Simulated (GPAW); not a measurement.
# RbBr: the dielectric function

RbBr in the cubic space group Fm3̄m, a = 6.854 Å. The response was computed with LDA in GPAW, with local fields in the random-phase approximation (RPA), on a mesh of 12 × 12 × 12 k-points, with Lorentzian lines of 0.20 eV full width, widened afterwards by a Gaussian of 0.40 eV to dampen the ripples of the k-mesh.

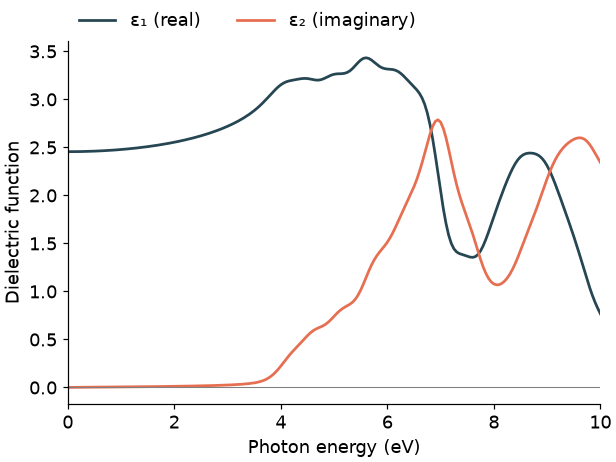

With the ions held still, the dielectric constant at zero frequency is 2.45; its root, 1.57, is the refractive index between the lattice vibrations and the gap. ε₂ is largest at 7.0 eV, where it reaches 2.79, with a further clear peak at 9.6 eV. Nowhere in the plot does ε₁ fall below zero. The smallest vertical gap on the mesh is 3.95 eV.

Weak waves in the curves can still stem from the k-mesh. The attraction between electron and hole is left out; it would move strength to lower energies. Since LDA tends to underestimate gaps, a measured spectrum probably starts at higher energy, and what the run absorbs below the true gap is an error of the functional.

Measured cost of this study's runs, whether or not they are used above (GPAW, LDA, RbBr, 2 atoms, cutoff 450 eV), all on 1 thread of Arm Neoverse V1, shared host:

| run | k-mesh | local-field cutoff | wall time |
| --- | --- | --- | --- |
| SCF | 6×6×6 | – | 5.5 s |
| states at fixed density | 12×12×12 | – | 2.4 min |
| dielectric function | 12×12×12 | 60 eV | 11 s |

Each time is that of one step. Some steps read the files of earlier runs, which need not all be listed here.
